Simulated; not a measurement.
**Collinear magnetic orders of hypothetical MgCo3B**

Does hypothetical MgCo3B prefer parallel or opposed moments?

Calculated with an electronic-structure code; PBE; plane-wave spin-polarised DFT, collinear, default PAW files, relaxation of atoms and cell.

## (1) The structure

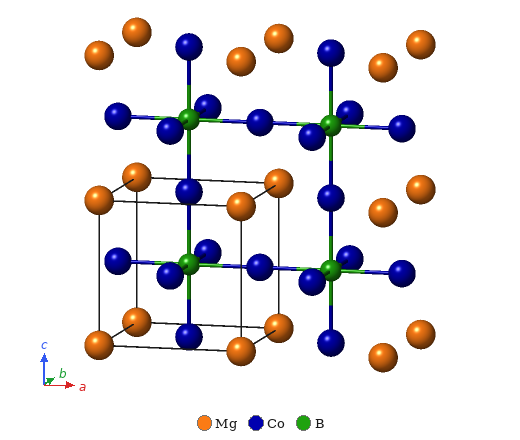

The starting structure, seen slightly off an axis (magnesium orange, cobalt blue, boron green). 2×1×2 cells are drawn. Some periodic images of atoms are drawn too.

## (2) Coarse relaxation

Lattice and positions are set free, within the symmetry that the program keeps.

File input.yaml:

```yaml
crystal:
  lattice:
    - [3.776899, 0.0, 0.0]
    - [0.0, 3.776899, 0.0]
    - [0.0, 0.0, 3.776899]
  atoms:
    - { symbol: Mg, position: [0.0, 0.0, 0.0] }
    - { symbol: Co, position: [0.0, 0.5, 0.5], spin: 2.0 }
    - { symbol: Co, position: [0.5, 0.0, 0.5], spin: 2.0 }
    - { symbol: Co, position: [0.5, 0.5, 0.0], spin: 2.0 }
    - { symbol: B, position: [0.5, 0.5, 0.5] }
magnetization:
  spin_polarized: true
kpoints:
  mp_grid: { grid: [6, 6, 6] }
hamiltonian:
  xc: pbe
scf:
  occupations: { method: fermi_dirac, width: 0.1 }
  lower_state_search: "off"
relax:
  adjacent_minimum: "off"
  f_tol: 0.05
  max_steps: 40
  cell: { stress_tol: 0.5 }
```

Command:

```sh
$ dft run input.yaml --threads 2 --pin off --max-ram 5120MiB --backend cpu --events-out ev --progress --plain --runs-dir out
```

Numbers of over 12 decimals in the logs are rounded to 6 here.

Output:

```text
Engine: dft, aarch64-unknown-linux-gnu
Pseudopotentials: kind: paw
Pseudopotential: Mg, paw, valence charge 10, recommended cutoff 420 eV (normal), Mg.paw
Pseudopotential: Co, paw, valence charge 17, recommended cutoff 420 eV (normal), Co.paw
Pseudopotential: B, paw, valence charge 3, recommended cutoff 420 eV (normal), B.paw
Functional definition: PBE
  parameter kappa = 0.804
  parameter beta = 0.066725
  exchange = pbe_x(kappa = kappa, mu = beta*pi^2/3)
  correlation = pbe_c(beta = beta)
Crystal: 5 atoms, lattice volume = 53.877 Å³
Basis set: ecut = 420 eV, 1021 PW (Γ), exchange–correlation on 54×54×54 points (8 copies of the dense FFT grid, shifted against one another)
Bands: 42, of which v1, the nominal top of the filled ones, is band 32 counted from 1 (31 counted from 0)
Symmetry: 48 space group operations
Space group: Pm-3m (ITA 221), of the structure as read, at distance tolerance 3.8e-5 Å
Magnetic group: BNS 221.92 (UNI 1594), of the structure as read, at distance tolerance 3.8e-5 Å
k-points: 20 of 216
Non-local potential: Mg, projectors of the file, l = 0: 3, l = 1: 2, l = 2: 1
Non-local potential: Co, projectors of the file, l = 0: 3, l = 1: 2, l = 2: 3, l = 3: 1
Non-local potential: B, projectors of the file, l = 0: 2, l = 1: 2, l = 2: 1
PAW form: soft (Blöchl's): semilocal exchange-correlation on the pseudo side does not see the compensation charge
PAW one-centre angular grid: Mg, 110 points (default); XC on 64 Gauss nodes
PAW one-centre angular grid: Co, 590 points (default); XC on 64 Gauss nodes
PAW one-centre angular grid: B, 110 points (default); XC on 64 Gauss nodes
Initial density: superposition of atomic densities (chi_scale 0.1, normalization cell, long waves kept (reshape's long-wave potential 0.00 eV rms))
Starting moments: Σ|m| = 6 μB on 3 of 5 sites
Initial wavefunctions: pseudopotential atomic-orbital guess
Functional: x = pbe(κ = 0.804, μ = 0.219515), c = pbe(β = 0.066725)
SCF iter   1: F=—  HF=-17459.797264 eV  |F-HF|=—  |Δ(HF+E_count)|=         —  Δρ=9.64e-2 (↑9.64e-2 ↓5.16e-2)  dr2=8.46e0  dr2_m=1.07e0  M=3.962 μB ∫|m|=4.379 μB  β_m=0.30  ethr=3.10e-3  ⟨swp⟩=6.1  Hψ=5793  notcnv=0  defer=4
preconditioner: auto → Kerker (q_TF=auto, 2.808 Å⁻¹)  [metal: Δε(μ)=0.019 eV  Ē_g=8.256 eV  σ=0.100 eV  W_gap=0.05  n_scr=18 (ndim 8)  ℏωp=28.6 eV  f_vac=0.000  D(μ)=5.77/eV (n_scr^D=80)]
spin=Collinear: Kerker preconditioning applied to the charge; magnetization (m = ρ↑ − ρ↓) channel mixes plain (no charge-response kernel on spin).
SCF iter   2: F=—  HF=-17458.771714 eV  |F-HF|=—  |Δ(HF+E_count)|=    1.03e0  Δρ=5.97e-2 (↑5.49e-2 ↓5.97e-2)  dr2=2.36e0  dr2_m=1.38e0  M=3.285 μB ∫|m|=3.843 μB  β_m=0.30  ethr=3.10e-3  ⟨swp⟩=2.1  Hψ=2795  notcnv=0  defer=68
SCF iter   3: F=—  HF=-17458.522386 eV  |F-HF|=—  |Δ(HF+E_count)|=   2.49e-1  Δρ=5.35e-2 (↑5.04e-2 ↓5.35e-2)  dr2=1.05e0  dr2_m=1.22e0  M=2.913 μB ∫|m|=3.559 μB  β_m=0.30  ethr=3.10e-3  ⟨swp⟩=2.0  Hψ=2158  notcnv=0  defer=71
SCF iter   4: F=—  HF=-17458.403694 eV  |F-HF|=—  |Δ(HF+E_count)|=   1.19e-1  Δρ=5.00e-2 (↑4.26e-2 ↓5.00e-2)  dr2=1.40e-1  dr2_m=1.05e0  M=2.603 μB ∫|m|=3.311 μB  β_m=0.30  ethr=1.64e-3  ⟨swp⟩=2.8  Hψ=2725  notcnv=0  defer=72
SCF iter   5: F=—  HF=-17458.433666 eV  |F-HF|=—  |Δ(HF+E_count)|=   3.00e-2  Δρ=4.21e-2 (↑3.78e-2 ↓4.21e-2)  dr2=5.09e-2  dr2_m=7.83e-1  M=2.410 μB ∫|m|=3.138 μB  β_m=0.30  ethr=2.18e-4  ⟨swp⟩=2.1  Hψ=2352  notcnv=0  defer=76
SCF iter   6: F=—  HF=-17458.470582 eV  |F-HF|=—  |Δ(HF+E_count)|=   3.69e-2  Δρ=3.71e-2 (↑3.71e-2 ↓2.82e-2)  dr2=2.77e-2  dr2_m=5.24e-1  M=2.307 μB ∫|m|=3.028 μB  β_m=0.30  ethr=7.95e-5  ⟨swp⟩=2.0  Hψ=2564  notcnv=0  defer=76
[...]
SCF iter  16: F=—  HF=-17458.586707 eV  |F-HF|=—  |Δ(HF+E_count)|=   2.05e-7  Δρ=2.00e-5 (↑2.00e-5 ↓1.33e-5)  dr2=1.97e-7  dr2_m=8.77e-8  M=1.943 μB ∫|m|=2.441 μB  β_m=0.88  ethr=2.55e-9  ⟨swp⟩=2.0  Hψ=2898  notcnv=0  defer=76
SCF iter  17: F=—  HF=-17458.586707 eV  |F-HF|=—  |Δ(HF+E_count)|=   1.13e-7  Δρ=1.80e-5 (↑4.76e-6 ↓1.80e-5)  dr2=1.45e-7  dr2_m=2.48e-8  M=1.943 μB ∫|m|=2.441 μB  β_m=0.94  ethr=1.56e-10  ⟨swp⟩=4.0  Hψ=5016  notcnv=0
SCF iter  18: F=-17458.586707 eV  HF=-17458.586707 eV  |F-HF|=3.02e-10  |Δ(HF+E_count)|=   1.23e-8  Δρ=2.76e-6 (↑6.51e-7 ↓2.76e-6)  dr2=1.33e-9  dr2_m=1.35e-9  M=1.943 μB ∫|m|=2.442 μB  ethr=1.56e-10  ⟨swp⟩=2.4  Hψ=5005  notcnv=0
SCF 1 converged in 18 iterations: F = -17458.586707 eV  dr2 = 1.33e-9
[...]
relax step   1: F+E_penalty+E_count = -17458.58670749 eV  Δ(F+E_penalty+E_count) = +0.000e0 eV  max|allowed force component| = 1.234e-28 eV/Å  Δτ_max = 0.0000 Å  P = +9.175 GPa  Ω = 53.877 Å³  (18 SCF iters, dr2 threshold 1.00e-7 eV, accepted)
[...]
relax step   2: F+E_penalty+E_count = -17458.64070511 eV  Δ(F+E_penalty+E_count) = -5.400e-2 eV  max|allowed force component| = 2.243e-29 eV/Å  Δτ_max = 0.0000 Å  P = +4.489 GPa  Ω = 55.184 Å³  energy of the carried Pulay correction = -1.334e-3 eV  (8 SCF iters, dr2 threshold 5.00e-7 eV, accepted)
[...]
relax step   4: F+E_penalty+E_count = -17458.66207146 eV  Δ(F+E_penalty+E_count) = -3.361e-3 eV  max|allowed force component| = 2.127e-29 eV/Å  Δτ_max = 0.0000 Å  P = +0.421 GPa  Ω = 56.495 Å³  stress off target by 4.21e-1 GPa  SCF on the basis re-selected at this cell (its energy is not comparable with the rows above)  (6 SCF iters)
basis re-selected at this cell: Δ(F+E_penalty+E_count) = -3.361e-3 eV, ΔP = +0.115 GPa vs the last step (what re-selecting the basis moved, of the pressure what is left beyond the Pulay correction that the steps carried, after the strain that the cell walked since its last selection, with what the two solves' SCF thresholds leave and, on support functions, any second-order correction that the steps lacked; it is no m [...]
SCF converged after 6 iterations
Magnetization: 1.9979 μB (32.9990 up, 31.0010 down)
Absolute magnetization: 2.5497 μB (∫|ρ↑−ρ↓|, with the PAW one-centre terms)
Spin contamination: 0.0449 ħ² per cell (⟨S²⟩ above its minimum at these occupations)
Per-site moments (μB) at R_I (Å): [(-0.039351, 1.119215), (0.716203, 0.791404), (0.716203, 0.791404), (0.716203, 0.791404), (-0.064047, 0.791404)]
Free energy (F): -17458.662071 eV
Harris-Foulkes:  -17458.662071 eV  (|F-HF|=6.69e-10)
Internal energy: -17458.493289 eV  (E = F + TS)
E sigma→0 (E₀):  -17458.577680 eV
Entropy (-TS):   -0.168782 eV (-33.756 meV/atom)
Fermi energy:    13.849110 eV
--- Per-component energies (eV) ---
  E_band       = -1201.169178
  E_kinetic    = 1490.562154
  E_local      = -11254.817444  (includes V_loc(G=0)·N_el)
  E_nonlocal   = 1474.239233
  E_hartree    = 4641.207074
  E_xc         = -539.223850
  E_vxc        = -692.533564  (∫ρ·V_xc dr)
  E_paw        = -4918.875271  (= ΣΔE_a)
  E_vpaw       = -1501.033677  (= ΣTr[D̂ρ^β])
  E_aug_tail   = 0.000231  (compensation charges beyond the density's cutoff)
  E_ewald      = -8351.585415
  E_smearing   = -0.168782  (= −TS)
  E_closure    = -0.000000  (closes the sum)
  Σ components = -17458.662071   (vs F -17458.662071, Δ=0.00e0)
--- Forces (eV/Å), atoms counted from 1 ---
  atom   1  Mg    -0.00000000    -0.00000000     0.00000000
  atom   2  Co     0.00000000     0.00000000     0.00000000
  atom   3  Co     0.00000000    -0.00000000     0.00000000
  atom   4  Co    -0.00000000    -0.00000000     0.00000000
  atom   5  B      0.00000000    -0.00000000    -0.00000000
  max |Σ_I F_I| component: 2.59e-29 eV/Å
--- Stress (GPa, compression-positive) ---
        0.421147       0.000000      -0.000000
        0.000000       0.421147      -0.000000
       -0.000000      -0.000000       0.421147
  P = ⅓ Tr σ = 0.4211 GPa (4.211 kbar)
--- Relaxed structure (3 steps of the walk, 3 accepted, 1 SCFs on fresh bases) ---
  F+E_penalty+E_count = -17458.66207146 eV   max|allowed force component| = 2.127e-29 eV/Å   (the final SCF, on the basis selected at the relaxed cell)
  cell:  # Å, volume = 56.4954 Å³
    - [3.837112, 0, 0]
    - [0, 3.837112, 0.0]
    - [0, 0.0, 3.837112]
  atoms:
    - { symbol: Mg, position: [0, 0, 0] }
    - { symbol: Co, position: [0, 0.5, 0.5] }
    - { symbol: Co, position: [0.5, 0, 0.5] }
    - { symbol: Co, position: [0.5, 0.5, 0] }
    - { symbol: B, position: [0.5, 0.5, 0.5] }
```

The job ended after 10 s (2 threads of Arm Neoverse V2, shared host; peak memory 0.37 GiB; 20 s of CPU time).

The steps of the relaxation:

| step | energy less that of the first step (eV) | largest force component (eV/Å) | pressure (GPa) | volume (Å³) |
| --- | --- | --- | --- | --- |
| 1 | 0.0000 | 0.0000 | 9.17 | 53.88 |
| 2 | -0.0540 | 0.0000 | 4.49 | 55.18 |
| 3 | -0.0720 | 0.0000 | 0.31 | 56.50 |
| 4* | -0.0754 | 0.0000 | 0.42 | 56.50 |

Relaxation steps marked * repeat the geometry before them on a plane-wave basis chosen anew for their cell, so energy and pressure can jump there.

Forces are held to the 48 operations that the run works with; a distortion that breaks them can't arise in this run.

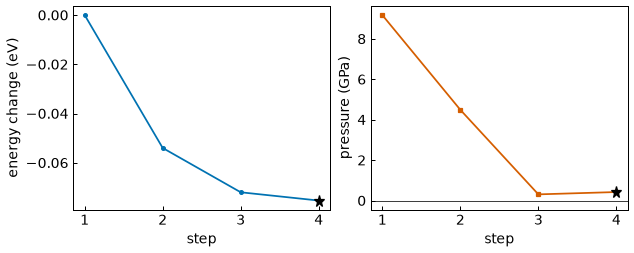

Energy and pressure along the relaxation. Stars mark steps on a basis chosen anew.

| conventional cell, symmetrised | before | after | change |
| --- | --- | --- | --- |
| a (Å) | 3.777 | 3.837 | +1.6 % |
| b (Å) | 3.777 | 3.837 | +1.6 % |
| c (Å) | 3.777 | 3.837 | +1.6 % |
| volume (Å³/atom) | 10.78 | 11.30 | +4.9 % |

Final coordinates:

```xyz
5
Lattice="3.8371 0.0000 0.0000 0.0000 3.8371 0.0000 0.0000 0.0000 3.8371" Properties=species:S:1:pos:R:3 pbc="T T T"
Mg    0.0000    0.0000    0.0000
Co    0.0000    1.9186    1.9186
Co    1.9186    0.0000    1.9186
Co    1.9186    1.9186    0.0000
B     1.9186    1.9186    1.9186
```

The relaxation ends with a pressure of 0.42 GPa.

## (3) Relaxation

This relaxation starts from the cell in which the run before ended, with a plane-wave basis chosen for that cell.

input.yaml, the sections that differ from step 2:

```yaml
crystal:
  lattice:
    - [3.83711159, 0.0, 0.0]
    - [0.0, 3.83711159, 0.0]
    - [0.0, 0.0, 3.83711159]
  atoms:
    - { symbol: Mg, position: [0.0, 0.0, 0.0] }
    - { symbol: Co, position: [0.0, 0.5, 0.5], spin: 2.0 }
    - { symbol: Co, position: [0.5, 0.0, 0.5], spin: 2.0 }
    - { symbol: Co, position: [0.5, 0.5, 0.0], spin: 2.0 }
    - { symbol: B, position: [0.5, 0.5, 0.5] }
kpoints:
  mp_grid: { grid: [10, 10, 10] }
relax:
  adjacent_minimum: "off"
  f_tol: 0.01
  max_steps: 60
  cell: {}
# magnetization, hamiltonian, scf: as in step 2
```

Output:

```text
[...]
Crystal: 5 atoms, lattice volume = 56.495 Å³
Basis set: ecut = 420 eV, 1141 PW (Γ), exchange–correlation on 54×54×54 points (8 copies of the dense FFT grid, shifted against one another)
Bands: 42, of which v1, the nominal top of the filled ones, is band 32 counted from 1 (31 counted from 0)
Symmetry: 48 space group operations
[...]
k-points: 56 of 1000
[...]
Starting moments: Σ|m| = 6 μB on 3 of 5 sites
[...]
SCF iter   1: F=—  HF=-17459.760051 eV  |F-HF|=—  |Δ(HF+E_count)|=         —  Δρ=8.60e-2 (↑8.60e-2 ↓4.93e-2)  dr2=7.81e0  dr2_m=8.74e-1  M=4.102 μB ∫|m|=4.528 μB  β_m=0.30  ethr=3.10e-3  ⟨swp⟩=6.1  Hψ=16067  notcnv=0  defer=10
[...]
SCF iter  19: F=-17458.665946 eV  HF=-17458.665946 eV  |F-HF|=1.04e-9  |Δ(HF+E_count)|=   5.19e-9  Δρ=2.49e-6 (↑2.49e-6 ↓1.25e-6)  dr2=3.29e-9  dr2_m=6.70e-10  M=2.021 μB ∫|m|=2.583 μB  ethr=4.25e-11  ⟨swp⟩=1.8  Hψ=13349  notcnv=0
SCF 1 converged in 19 iterations: F = -17458.665946 eV  dr2 = 3.29e-9
[...]
relax step   1: F+E_penalty+E_count = -17458.66594585 eV  Δ(F+E_penalty+E_count) = +0.000e0 eV  max|allowed force component| = 6.331e-28 eV/Å  Δτ_max = 0.0000 Å  P = +0.463 GPa  Ω = 56.495 Å³  (19 SCF iters, dr2 threshold 1.00e-7 eV, accepted)
[...]
relax step   2: F+E_penalty+E_count = -17458.66604259 eV  Δ(F+E_penalty+E_count) = -9.675e-5 eV  max|allowed force component| = 3.513e-29 eV/Å  Δτ_max = 0.0000 Å  P = +0.225 GPa  Ω = 56.576 Å³  energy of the carried Pulay correction = -7.650e-5 eV  (5 SCF iters, dr2 threshold 5.00e-7 eV, accepted)
[...]
relax step   4: F+E_penalty+E_count = -17458.66617309 eV  Δ(F+E_penalty+E_count) = -1.499e-4 eV  max|allowed force component| = 2.587e-29 eV/Å  Δτ_max = 0.0000 Å  P = +0.002 GPa  Ω = 56.653 Å³  stress off target by 1.58e-3 GPa  SCF on the basis re-selected at this cell (its energy is not comparable with the rows above)  (7 SCF iters)
[...]
SCF converged after 7 iterations
Magnetization: 2.0244 μB (33.0122 up, 30.9878 down)
Absolute magnetization: 2.5897 μB (∫|ρ↑−ρ↓|, with the PAW one-centre terms)
[...]
Per-site moments (μB) at R_I (Å): [(-0.040680, 1.120255), (0.727014, 0.792140), (0.727014, 0.792140), (0.727014, 0.792140), (-0.064543, 0.792140)]
Free energy (F): -17458.666173 eV
[...]
Internal energy: -17458.499873 eV  (E = F + TS)
E sigma→0 (E₀):  -17458.583023 eV
Entropy (-TS):   -0.166300 eV (-33.260 meV/atom)
Fermi energy:    13.806947 eV
[...]
--- Stress (GPa, compression-positive) ---
        0.001578       0.000000      -0.000000
        0.000000       0.001578      -0.000000
       -0.000000      -0.000000       0.001578
  P = ⅓ Tr σ = 0.0016 GPa (0.016 kbar)
--- Relaxed structure (3 steps of the walk, 3 accepted, 1 SCFs on fresh bases) ---
[...]
cell:  # Å, volume = 56.6531 Å³
    - [3.840677, 0, 0]
    - [0, 3.840677, 0.0]
    - [0, 0.0, 3.840677]
  atoms:
    - { symbol: Mg, position: [0, 0, 0] }
    - { symbol: Co, position: [0, 0.5, 0.5] }
    - { symbol: Co, position: [0.5, 0, 0.5] }
    - { symbol: Co, position: [0.5, 0.5, 0] }
    - { symbol: B, position: [0.5, 0.5, 0.5] }
```

The job ended after 26 s (2 threads; peak memory 0.47 GiB).

Little changed from the start: no atom moved by 0.005 Å and no cell edge by 0.1 %.

## (4) Start 1: ferro +++

A self-consistent run from these starting moments shows which magnetic state they lead to.

All moments start parallel, the simplest order.

input.yaml, the sections that differ from step 3:

```yaml
crystal:
  lattice:
    - [3.8406775, 0.0, 0.0]
    - [0.0, 3.8406775, 0.0]
    - [0.0, 0.0, 3.8406775]
  atoms:
    - { symbol: Mg, position: [0.0, 0.0, 0.0] }
    - { symbol: Co, position: [0.0, 0.5, 0.5], spin: 2.0 }
    - { symbol: Co, position: [0.5, 0.0, 0.5], spin: 2.0 }
    - { symbol: Co, position: [0.5, 0.5, 0.0], spin: 2.0 }
    - { symbol: B, position: [0.5, 0.5, 0.5] }
checkpoint:
  write: ground.run
  compress: false
  write_wavefunctions: false
  write_every: 100000
# magnetization, kpoints, hamiltonian, scf: as in step 3
# relax: removed
```

Output:

```text
[...]
Crystal: 5 atoms, lattice volume = 56.653 Å³
Basis set: ecut = 420 eV, 1141 PW (Γ)
Bands: 42, of which v1, the nominal top of the filled ones, is band 32 counted from 1 (31 counted from 0)
Symmetry: 48 space group operations
[...]
k-points: 56 of 1000
[...]
Starting moments: Σ|m| = 6 μB on 3 of 5 sites
[...]
SCF iter   1: F=—  HF=-17459.754285 eV  |F-HF|=—  |Δ(HF+E_count)|=         —  Δρ=8.53e-2 (↑8.53e-2 ↓4.92e-2)  dr2=7.77e0  dr2_m=8.62e-1  M=4.112 μB ∫|m|=4.538 μB  β_m=0.30  ethr=3.10e-3  ⟨swp⟩=6.1  Hψ=16047  notcnv=0  defer=8
[...]
SCF iter  19: F=-17458.666177 eV  HF=-17458.666177 eV  |F-HF|=3.57e-10  |Δ(HF+E_count)|=   8.68e-9  Δρ=1.94e-6 (↑1.94e-6 ↓1.27e-6)  dr2=1.66e-9  dr2_m=4.24e-10  M=2.024 μB ∫|m|=2.590 μB  ethr=2.63e-11  ⟨swp⟩=1.0  Hψ=11370  notcnv=0
SCF 1 converged in 19 iterations: F = -17458.666177 eV  dr2 = 1.66e-9
[...]
SCF converged after 19 iterations
Magnetization: 2.0244 μB (33.0122 up, 30.9878 down)
Absolute magnetization: 2.5897 μB (∫|ρ↑−ρ↓|, with the PAW one-centre terms)
[...]
Per-site moments (μB) at R_I (Å): [(-0.040676, 1.120255), (0.727008, 0.792140), (0.727008, 0.792140), (0.727008, 0.792140), (-0.064542, 0.792140)]
Free energy (F): -17458.666177 eV
[...]
Internal energy: -17458.499874 eV  (E = F + TS)
E sigma→0 (E₀):  -17458.583026 eV
Entropy (-TS):   -0.166303 eV (-33.261 meV/atom)
Fermi energy:    13.806959 eV
[...]
```

Run time: 11 s. Hardware: 2 threads; peak memory 0.44 GiB; 22 s of CPU time.

Site moment by atom:

| atom | site moment (μB) |
| --- | --- |
| Mg1 | -0.041 |
| Co2 | 0.727 |
| Co3 | 0.727 |
| Co4 | 0.727 |
| B5 | -0.065 |

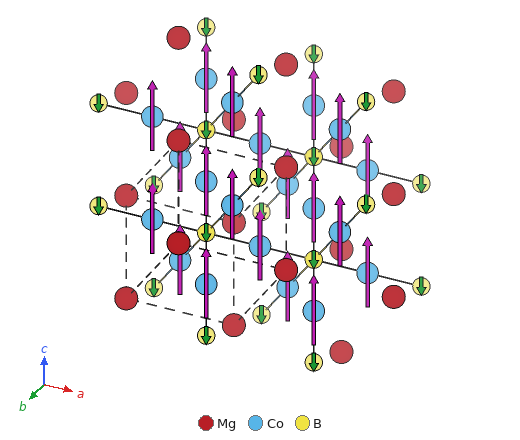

Site moment as arrows, the longest 0.727 μB. Up and down stand for the sign. Arrows give size and sign along the axis of quantisation, drawn up and down the page. Each arrow also spans its atom, so small moments look longer than they are. The two directions have two colours. 2×1×2 cells are drawn. Some periodic images of atoms are drawn too.

The run ends ferromagnetic, with moments up to 0.727 μB.

(Part 1 of 2 ends here.)

[Logs and program files are shortened in this print: banners, set-up blocks, solver, clock and traceback lines can be left out without a mark of their own.]

[Logs are printed without paths, hosts, clocks, repeated set-up lines and the standing remarks that a program may print on its own settings, such as how far it seeks lower states.]

[Hosts, paths, dates, database ids (printed as entryN), source tags and the programs' standing remarks are cut or masked in the printed files.]

[Where a cell is said to come from a database of computed structures, the database is the Materials Project.]
